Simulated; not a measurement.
# Neighbours in LuNi₂B₂C, shell by shell

LuNi₂B₂C, tetragonal, space group I4/mmm (No. 139); a = 3.426 Å and c = 10.473 Å. The picture shows the structure after relaxing cell and atoms with PBEsol.

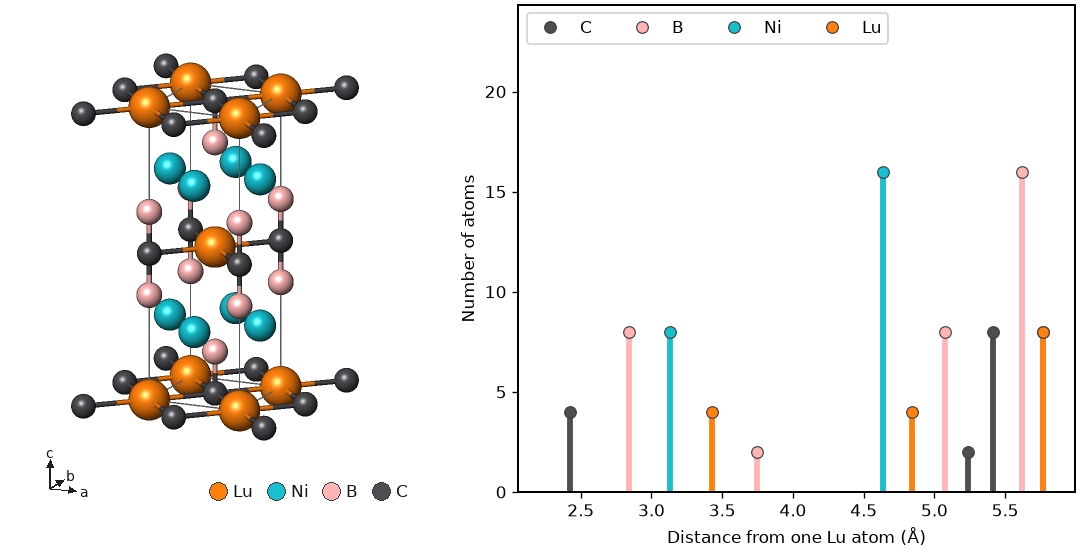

Counting outward from one Lu, the atoms come in shells: 4 C at 2.42 Å, 8 B at 2.84 Å, 8 Ni at 3.13 Å and 4 Lu at 3.43 Å. A pair distribution function has its peaks at these distances, each broadened by the atoms' motion. The nearest other Lu atoms lie 3.43 Å away, 1.41 times as far as the first shell.

| distance (Å) | element | atoms |
| --- | --- | --- |
| 2.422 | C | 4 |
| 2.844 | B | 8 |
| 3.129 | Ni | 8 |
| 3.426 | Lu | 4 |
| 3.747 | B | 2 |
| 4.639 | Ni | 16 |
| 4.845 | Lu | 4 |
| 5.077 | B | 8 |
| 5.236 | C | 2 |
| 5.416 | C | 8 |
| 5.617 | B | 16 |
| 5.767 | Ni | 8 |
| 5.769 | Lu | 8 |

Measured cost: 7.2 min on 4 threads of Arm Neoverse V1, shared host (cell relaxation, PBEsol, spin-orbit, LuNi2B2C, 6 atoms, k-mesh 12×12×12, cutoff 420 eV).
